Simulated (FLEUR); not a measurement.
# MnV: energy against a fixed spin moment

Aim: the energy of MnV as a function of its total spin moment.

Method: PBE; all-electron FLAPW, Dirac cores, scalar-relativistic bands, in FLEUR MaX-R8.1.

## (1) The structure

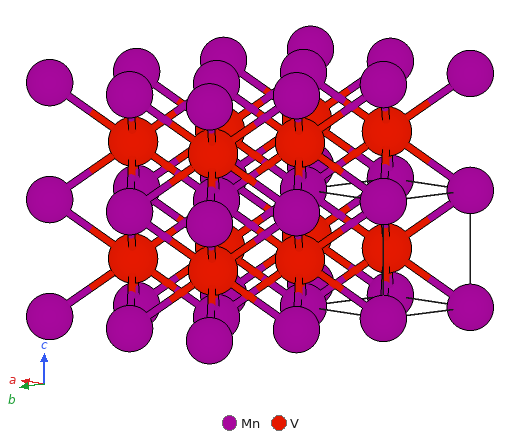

Start, viewed from a free direction; manganese purple, vanadium red. 2×3×2 cells are drawn. Some periodic images of atoms are drawn too.

As a file:

```xyz
2
Lattice="2.9000 0.0000 0.0000 0.0000 2.9000 0.0000 0.0000 0.0000 2.9000" Properties=species:S:1:pos:R:3 pbc="T T T"
Mn    0.0000    0.0000    0.0000
V     1.4500    1.4500    1.4500
```

## (2) The free run

The free run tells which range of moments is worth scanning.

inpgen writes inp.xml from crystal.txt; cutoffs, mixing, functional, smearing and local orbitals are then set in the file. The k list default-1 (kpts.xml, not shown) is a Γ-centred 12×12×12 mesh; where the ranks do not divide the number of points, some are split in two of half the weight.

The input, inp.xml:

```
<?xml version="1.0" encoding="UTF-8" standalone="no"?>
<fleurInput fleurInputVersion="0.39">
   <comment>
      MnV
   </comment>
   <calculationSetup>
      <cutoffs Kmax="3.6" Gmax="10.8" GmaxXC="10.8" numbands="0"/>
      <scfLoop itmax="120" minDistance="0.00002" maxIterBroyd="15" imix="Anderson" alpha="0.05" precondParam="0.0" spinf="2.0" sdNocoIR="T"/>
      <coreElectrons ctail="T" frcor="F" kcrel="0" coretail_lmax="0"/>
      <xcFunctional name="pbe" relativisticCorrections="F"/>
      <magnetism jspins="2"/>
      <soc l_soc="F" theta="0.0" phi="0.0" spav="F"/>
      <expertModes spex="0" secvar="F"/>
      <geometryOptimization l_f="F" forcealpha="1.0" forcemix="BFGS" epsdisp="0.00001" epsforce="0.00001"/>
      <ldaU l_linMix="F" mixParam="0.05" spinf="1.0"/>
   </calculationSetup>
   <cell>
      <bzIntegration valenceElectrons="28.0" mode="hist" fermiSmearingEnergy="0.00183747">
         <kPointListSelection listName="default-1"/>
         <xi:include xmlns:xi="http://www.w3.org/2001/XInclude" href="kpts.xml"> </xi:include>
      </bzIntegration>
      <xi:include xmlns:xi="http://www.w3.org/2001/XInclude" href="sym.xml"> </xi:include>
      <bulkLattice scale="1.0">
         <bravaisMatrix>
            <row-1>    5.4802057613399997     0.0000000000000000     0.0000000000000000</row-1>
            <row-2>    0.0000000000000000     5.4802057613399997     0.0000000000000000</row-2>
            <row-3>    0.0000000000000000     0.0000000000000000     5.4802057613399997</row-3>
         </bravaisMatrix>
      </bulkLattice>
   </cell>
   <atomSpecies>
      <species name="Manganese 3.500" element="Mn" atomicNumber="25">
         <mtSphere radius="2.31" gridPoints="763" logIncrement="0.016"/>
         <atomicCutoffs lmax="8" lnonsphr="6"/>
         <electronConfig flipSpins="F">
            <coreConfig>(1s1/2) (2s1/2) (2p1/2) (2p3/2)</coreConfig>
            <valenceConfig>(3s1/2) (3p1/2) (3p3/2) (4s1/2) (3d3/2) (3d5/2)</valenceConfig>
            <stateOccupation state="(3d3/2)" spinUp="1.25" spinDown="0.75"/>
            <stateOccupation state="(3d5/2)" spinUp="3.0" spinDown="0.0"/>
         </electronConfig>
         <energyParameters s="4" p="4" d="3" f="4"/>
         <lo type="SCLO" l="0" n="3" eDeriv="0"/>
         <lo type="SCLO" l="1" n="3" eDeriv="0"/>
      </species>
      <species name="Vanadium (V)" element="V" atomicNumber="23">
         <mtSphere radius="2.31" gridPoints="763" logIncrement="0.016"/>
         <atomicCutoffs lmax="8" lnonsphr="6"/>
         <electronConfig flipSpins="F">
            <coreConfig>(1s1/2) (2s1/2) (2p1/2) (2p3/2)</coreConfig>
            <valenceConfig>(3s1/2) (3p1/2) (3p3/2) (4s1/2) (3d3/2) (3d5/2)</valenceConfig>
            <stateOccupation state="(3d3/2)" spinUp="0.600000" spinDown="0.600000"/>
            <stateOccupation state="(3d5/2)" spinUp="0.900000" spinDown="0.900000"/>
         </electronConfig>
         <energyParameters s="4" p="4" d="3" f="4"/>
         <lo type="SCLO" l="0" n="3" eDeriv="0"/>
         <lo type="SCLO" l="1" n="3" eDeriv="0"/>
      </species>
   </atomSpecies>
   <atomGroups>
      <atomGroup species="Manganese 3.500">
         <relPos label="                   1">.0000000000 .0000000000 .0000000000</relPos>
         <force calculate="T" relaxXYZ="TTT"/>
      </atomGroup>
      <atomGroup species="Vanadium (V)">
         <relPos label="                   2">1.000/2.000 1.000/2.000 1.000/2.000</relPos>
         <force calculate="T" relaxXYZ="TTT"/>
      </atomGroup>
   </atomGroups>
   <output dos="F" band="F" slice="F">
      <bandDOS minEnergy="-.5*Htr" maxEnergy="0.5*Htr" sigma="0.015" storeEVData="T"/>
      <plotting iplot="0" polar="F">
         <plot TwoD="T" vec1="  1.0  0.0  0.0" vec2="  0.0  1.0  0.0" vec3="  0.0  0.0  1.0" zero="  0.0  0.0  0.0" file="plot"/>
      </plotting>
      <moessbauerParams electricFieldGradient="F" isomerShift="F" coreHyperfine="F" valenceHyperfine="F"/>
   </output>
</fleurInput>
```

The input, crystal.txt:

```
MnV
&input film=F cartesian=F /
2.90000000000  0.00000000000  0.00000000000
0.00000000000  2.90000000000  0.00000000000
0.00000000000  0.00000000000  2.90000000000
1.8897261246
1.0 1.0 1.0

2
25 0.00000000000  0.00000000000  0.00000000000 : 3.500
23 0.50000000000  0.50000000000  0.50000000000

&kpt div1=12 div2=12 div3=12 gamma=T /
```

Run with:

```console
$ OMP_NUM_THREADS=1 inpgen -f crystal.txt > inpgen.log  # inp.xml is then edited as shown
$ OMP_NUM_THREADS=1 mpirun -n 4 fleur_MPI > fleur.log
```

Output:

```text
Welcome to FLEUR        (www.flapw.de)
      MaX-Release 8.1          (www.max-centre.eu)

 ========== k-point set info ==========
 Selected k-point list: default-1
 k-point list type: mesh
 12 x 12 x 12
 Number of k points: 84

 ------------Calculation Setup---------------------------
 Number of MPI-tasks      :            4
 Number of PE/node        :            4
 Number of OMP-threads    :            1
 k-points in parallel     :            4
 pe's per k-point         :            1
 No of k-point loops      :           21
 Eigenvalue solver        :       lapack
 Number of basis functions:          151
 Approximate size of matrices (H+S) per k-point:         0.000 GB
 --------------------------------------------------------
 Iteration:     1   Distance:      32.78240909 me/bohr^3
 Iteration:     2   Distance:      31.93254300 me/bohr^3
 Iteration:     3   Distance:      26.70328713 me/bohr^3
 Iteration:     4   Distance:      15.84256067 me/bohr^3
 Iteration:     5   Distance:      41.40343658 me/bohr^3
 Iteration:     6   Distance:      13.56612495 me/bohr^3
 Iteration:     7   Distance:      17.93330052 me/bohr^3
 Iteration:     8   Distance:       7.41449997 me/bohr^3
 Iteration:     9   Distance:       5.42300412 me/bohr^3
 Iteration:    10   Distance:       4.84105299 me/bohr^3
[... 21 iterations left out ...]
 Iteration:    32   Distance:       0.01527020 me/bohr^3
 Iteration:    33   Distance:       0.00842833 me/bohr^3
 Iteration:    34   Distance:       0.00834898 me/bohr^3
 Iteration:    35   Distance:       0.00602815 me/bohr^3
 Iteration:    36   Distance:       0.00441508 me/bohr^3
 Iteration:    37   Distance:       0.00568283 me/bohr^3
 Iteration:    38   Distance:       0.00040459 me/bohr^3
 Iteration:    39   Distance:       0.00046133 me/bohr^3
 Iteration:    40   Distance:       0.00021016 me/bohr^3
 Iteration:    41   Distance:       0.00001377 me/bohr^3

 ********************************************************************
 Run finished successfully
 Stop message:
   all done
 ********************************************************************

--- out.xml (last complete iteration) ---
<iteration numberForCurrentRun="   41" overallNumber="   41">
         <energyParameters units="Htr">
            <atomicEP atomType="1" spin="1" branch="4s" branchLowest="-2.49" branchHighest="2.05" value="0.2408834811"/>
            <atomicEP atomType="1" spin="1" branch="4p" branchLowest="-1.32" branchHighest="2.61" value="0.3641297734"/>
            <atomicEP atomType="1" spin="1" branch="3d" branchLowest="-9.99" branchHighest="0.53" value="0.3624871132"/>
            <atomicEP atomType="1" spin="1" branch="4f" branchLowest="-9.99" branchHighest="3.51" value="0.6686508123"/>
            <loAtomicEP atomType="1" spin="1" branch="3s" branchLowest="-26.69" branchHighest="-2.49" value="-2.4990190336"/>
            <loAtomicEP atomType="1" spin="1" branch="3p" branchLowest="-22.51" branchHighest="-1.32" value="-1.3511723286"/>
            <atomicEP atomType="2" spin="1" branch="4s" branchLowest="-1.93" branchHighest="2.36" value="0.2423452059"/>
            <atomicEP atomType="2" spin="1" branch="4p" branchLowest="-0.94" branchHighest="2.89" value="0.3554551225"/>
            <atomicEP atomType="2" spin="1" branch="3d" branchLowest="-9.99" branchHighest="0.62" value="0.3773603459"/>
            <atomicEP atomType="2" spin="1" branch="4f" branchLowest="-9.99" branchHighest="3.40" value="0.6460557206"/>
            <loAtomicEP atomType="2" spin="1" branch="3s" branchLowest="-21.53" branchHighest="-1.93" value="-1.9548156803"/>
            <loAtomicEP atomType="2" spin="1" branch="3p" branchLowest="-17.87" branchHighest="-0.94" value="-0.9936327977"/>
            <atomicEP atomType="1" spin="2" branch="4s" branchLowest="-2.49" branchHighest="2.05" value="0.2408833486"/>
            <atomicEP atomType="1" spin="2" branch="4p" branchLowest="-1.32" branchHighest="2.61" value="0.3641296178"/>
            <atomicEP atomType="1" spin="2" branch="3d" branchLowest="-9.99" branchHighest="0.53" value="0.3624871400"/>
            <atomicEP atomType="1" spin="2" branch="4f" branchLowest="-9.99" branchHighest="3.51" value="0.6686506383"/>
            <loAtomicEP atomType="1" spin="2" branch="3s" branchLowest="-26.69" branchHighest="-2.49" value="-2.4990189292"/>
            <loAtomicEP atomType="1" spin="2" branch="3p" branchLowest="-22.51" branchHighest="-1.32" value="-1.3511722267"/>
            <atomicEP atomType="2" spin="2" branch="4s" branchLowest="-1.93" branchHighest="2.36" value="0.2423451864"/>
            <atomicEP atomType="2" spin="2" branch="4p" branchLowest="-0.94" branchHighest="2.89" value="0.3554551058"/>
            <atomicEP atomType="2" spin="2" branch="3d" branchLowest="-9.99" branchHighest="0.62" value="0.3773603073"/>
            <atomicEP atomType="2" spin="2" branch="4f" branchLowest="-9.99" branchHighest="3.40" value="0.6460557062"/>
            <loAtomicEP atomType="2" spin="2" branch="3s" branchLowest="-21.53" branchHighest="-1.93" value="-1.9548157355"/>
            <loAtomicEP atomType="2" spin="2" branch="3p" branchLowest="-17.87" branchHighest="-0.94" value="-0.9936328521"/>
         </energyParameters>
         <bandgap value="0.1049643279" units="eV"/>
         <sumValenceSingleParticleEnergies value="-19.0734858389" units="Htr"/>
         <FermiEnergy value="0.4090187273" units="Htr"/>
         <valenceDensity>
            <mtCharges spin="1">
               <mtCharge atomType="1" total="6.9719769" s="1.1984404" p="3.1900037" d="2.5691052" f="0.0113756"/>
               <mtCharge atomType="2" total="5.7563682" s="1.1519103" p="3.1422618" d="1.4435755" f="0.0150865"/>
            </mtCharges>
            <mtCharges spin="2">
               <mtCharge atomType="1" total="6.9719748" s="1.1984404" p="3.1900037" d="2.5691031" f="0.0113756"/>
               <mtCharge atomType="2" total="5.7563699" s="1.1519103" p="3.1422618" d="1.4435771" f="0.0150865"/>
            </mtCharges>
            <spinDependentCharge spin="1" total="14.0000002" interstitial="1.2716550" mtSpheres="12.7283451"/>
            <spinDependentCharge spin="2" total="13.9999998" interstitial="1.2716552" mtSpheres="12.7283447"/>
            <totalCharge value="28.0000000000"/>
         </valenceDensity>
         <coreStates atomType="     1" atomicNumber=" 25" spin="1" kinEnergy="    527.0159142625" eigValSum="   -329.8012940719" lostElectrons=" 0.000000">
            <state n="1" l="0" j="0.5" energy="-235.5849662426" weight="1.0000000000"/>
            <state n="2" l="0" j="0.5" energy="-26.6889470219" weight="1.0000000000"/>
            <state n="2" l="1" j="0.5" energy="-22.7646452700" weight="1.0000000000"/>
            <state n="2" l="1" j="1.5" energy="-22.3813677688" weight="2.0000000000"/>
         </coreStates>
         <coreStates atomType="     1" atomicNumber=" 25" spin="2" kinEnergy="    527.0159147193" eigValSum="   -329.8012939379" lostElectrons=" 0.000000">
            <state n="1" l="0" j="0.5" energy="-235.5849662444" weight="1.0000000000"/>
            <state n="2" l="0" j="0.5" energy="-26.6889469798" weight="1.0000000000"/>
            <state n="2" l="1" j="0.5" energy="-22.7646452393" weight="1.0000000000"/>
            <state n="2" l="1" j="1.5" energy="-22.3813677372" weight="2.0000000000"/>
         </coreStates>
         <coreStates atomType="     2" atomicNumber=" 23" spin="1" kinEnergy="    437.8907331417" eigValSum="   -271.6285351808" lostElectrons=" 0.000000">
            <state n="1" l="0" j="0.5" energy="-196.4860324841" weight="1.0000000000"/>
            <state n="2" l="0" j="0.5" energy="-21.5281420167" weight="1.0000000000"/>
            <state n="2" l="1" j="0.5" energy="-18.0453332327" weight="1.0000000000"/>
            <state n="2" l="1" j="1.5" energy="-17.7845137236" weight="2.0000000000"/>
         </coreStates>
         <coreStates atomType="     2" atomicNumber=" 23" spin="2" kinEnergy="    437.8907329336" eigValSum="   -271.6285352476" lostElectrons=" 0.000000">
            <state n="1" l="0" j="0.5" energy="-196.4860324848" weight="1.0000000000"/>
            <state n="2" l="0" j="0.5" energy="-21.5281420364" weight="1.0000000000"/>
            <state n="2" l="1" j="0.5" energy="-18.0453332480" weight="1.0000000000"/>
            <state n="2" l="1" j="1.5" energy="-17.7845137392" weight="2.0000000000"/>
         </coreStates>
         <allElectronCharges>
            <spinDependentCharge spin="1" total="24.0000002" interstitial="1.2716550" mtSpheres="22.7283451"/>
            <spinDependentCharge spin="2" total="23.9999998" interstitial="1.2716552" mtSpheres="22.7283447"/>
            <totalCharge value="47.9999999998"/>
         </allElectronCharges>
         <magneticMomentsInMTSpheres units="muBohr">
            <globalMagMoment atomType="1" vec="0.00000   0.00000   0.00000"/>
            <localMagMoment atomType="1" vec="0.00000   0.00000   0.00000"/>
            <globalMagMoment atomType="2" vec="0.00000   0.00000   0.00000"/>
            <localMagMoment atomType="2" vec="0.00000   0.00000   0.00000"/>
         </magneticMomentsInMTSpheres>
         <moessbauerParams unitsHFF="kG" unitsIS="e/bohr^3" unitsEFG="Htr/bohr^2">
         </moessbauerParams>
         <totalEnergy value="    -2107.9980102299" units="Htr">
            <sumOfEigenvalues value="    -1221.9331442772">
               <coreElectrons value="-1202.8596584383"/>
               <valenceElectrons value="-19.0734858389"/>
            </sumOfEigenvalues>
            <densityCoulombPotentialIntegral value="-3227.8379129173"/>
            <densityEffectivePotentialIntegral value="-3354.5564118599"/>
            <chargeDenXCDenIntegral value="-97.7068974560"/>
            <FockExchangeEnergyValence value="0.0000000000"/>
            <FockExchangeEnergyCore value="0.0000000000"/>
            <atomTypeDependentContributions atomType="1">
               <electronNucleiInteractionDifferentMTs value="1381.4367647496"/>
               <MadelungTerm value="-10.2434774417"/>
            </atomTypeDependentContributions>
            <atomTypeDependentContributions atomType="2">
               <electronNucleiInteractionDifferentMTs value="1126.0813335235"/>
               <MadelungTerm value="-11.2338481832"/>
            </atomTypeDependentContributions>
            <tkbTimesEntropy value="0.0001835443"/>
            <freeEnergy value="-2107.9981937742"/>
            <extrapolationTo0K value="-2107.9981020021"/>
         </totalEnergy>
         <densityConvergence units="me/bohr^3">
            <chargeDensity spin="1" distance="0.0000103886"/>
            <chargeDensity spin="2" distance="0.0000060692"/>
            <overallChargeDensity distance="0.0000099902"/>
            <spinDensity distance="0.0000137736"/>
         </densityConvergence>
      </iteration>
```

It took 16 s on 4 MPI ranks of Intel Xeon 6975P-C (Granite Rapids), shared host; peak memory 0.23 GiB; 65 s of CPU time.

The spin moment in the muffin-tin sphere vanishes on all atoms.

This step gave:

- free energy: -57361.5531 eV
- program's band gap on this mesh (in a metal only a level spacing): 0.1050 eV
- final state: non-magnetic

After 41 cycles the seed has died away: no moment is left.

## (3) No spin polarisation

inp.xml, as its differences from that of step 2:

```diff
@@ -10,3 +10,3 @@
       <xcFunctional name="pbe" relativisticCorrections="F"/>
-      <magnetism jspins="2"/>
+      <magnetism jspins="1"/>
       <soc l_soc="F" theta="0.0" phi="0.0" spav="F"/>
@@ -31,3 +31,3 @@
    <atomSpecies>
-      <species name="Manganese 3.500" element="Mn" atomicNumber="25">
+      <species name="Manganese (Mn)" element="Mn" atomicNumber="25">
          <mtSphere radius="2.31" gridPoints="763" logIncrement="0.016"/>
@@ -37,4 +37,4 @@
             <valenceConfig>(3s1/2) (3p1/2) (3p3/2) (4s1/2) (3d3/2) (3d5/2)</valenceConfig>
-            <stateOccupation state="(3d3/2)" spinUp="1.25" spinDown="0.75"/>
-            <stateOccupation state="(3d5/2)" spinUp="3.0" spinDown="0.0"/>
+            <stateOccupation state="(3d3/2)" spinUp="1.000000" spinDown="1.000000"/>
+            <stateOccupation state="(3d5/2)" spinUp="1.500000" spinDown="1.500000"/>
          </electronConfig>
@@ -59,3 +59,3 @@
    <atomGroups>
-      <atomGroup species="Manganese 3.500">
+      <atomGroup species="Manganese (Mn)">
          <relPos label="                   1">.0000000000 .0000000000 .0000000000</relPos>
```

crystal.txt, as its differences from that of step 2:

```diff
@@ -9,3 +9,3 @@
 2
-25 0.00000000000  0.00000000000  0.00000000000 : 3.500
+25 0.00000000000  0.00000000000  0.00000000000
 23 0.50000000000  0.50000000000  0.50000000000
```

Output:

```text
[banner, memory and clock lines left out]
Welcome to FLEUR        (www.flapw.de)
      MaX-Release 8.1          (www.max-centre.eu)

 ========== k-point set info ==========
 Selected k-point list: default-1
 k-point list type: mesh
 12 x 12 x 12
 Number of k points: 84

 [... set-up left out ...]
 Iteration:     1   Distance:      25.51546304 me/bohr^3
 Iteration:     2   Distance:      20.05611821 me/bohr^3
 Iteration:     3   Distance:      17.78011362 me/bohr^3
 Iteration:     4   Distance:       9.10662614 me/bohr^3
 Iteration:     5   Distance:      25.12327048 me/bohr^3
 Iteration:     6   Distance:       3.27562794 me/bohr^3
 Iteration:     7   Distance:       2.47122921 me/bohr^3
 Iteration:     8   Distance:       0.64768502 me/bohr^3
[... lines left out ...]
 Iteration:    14   Distance:       0.00197122 me/bohr^3
 Iteration:    15   Distance:       0.00117580 me/bohr^3
 Iteration:    16   Distance:       0.00037387 me/bohr^3
 Iteration:    17   Distance:       0.00032325 me/bohr^3
 Iteration:    18   Distance:       0.00014118 me/bohr^3
 Iteration:    19   Distance:       0.00001323 me/bohr^3

 ********************************************************************
 Run finished successfully
 Stop message:
   all done
 ********************************************************************

--- out.xml (last complete iteration) ---
<iteration numberForCurrentRun="   19" overallNumber="   19">
         [... left out ...]
         <bandgap value="0.1049650191" units="eV"/>
         <sumValenceSingleParticleEnergies value="-19.0734859737" units="Htr"/>
         <FermiEnergy value="0.4090187232" units="Htr"/>
         [... left out ...]
         <totalEnergy value="    -2107.9980102447" units="Htr">
            <sumOfEigenvalues value="    -1221.9331450684">
               <coreElectrons value="-1202.8596590947"/>
               <valenceElectrons value="-19.0734859737"/>
            </sumOfEigenvalues>
         [... left out ...]
            <freeEnergy value="-2107.9981937890"/>
            <extrapolationTo0K value="-2107.9981020168"/>
         </totalEnergy>
         <densityConvergence units="me/bohr^3">
            <chargeDensity spin="1" distance="0.0000132309"/>
         </densityConvergence>
      </iteration>
```

It took 5.5 s on 4 MPI ranks; peak memory 0.19 GiB.

Numbers from this step:

```
free energy                                                       : -57361.5531 eV
program's band gap on this mesh (in a metal only a level spacing) : 0.1050 eV
final state                                                       : non-magnetic (no spin polarisation)
```

Its energy lies -0.0 meV a cell from the free run's.

(Continued in part 2 of 2.)

[Logs and program files are shortened in this print: banners, set-up blocks, solver, clock and traceback lines can be left out without a mark of their own.]

[Logs are printed without paths, hosts, clocks, repeated set-up lines and the standing remarks that a program may print on its own settings, such as how far it seeks lower states.]

[Hosts, paths, dates, database ids (printed as entryN), source tags and the programs' standing remarks are cut or masked in the printed files.]

[Where a cell is said to come from a database of computed structures, the database is the Materials Project.]
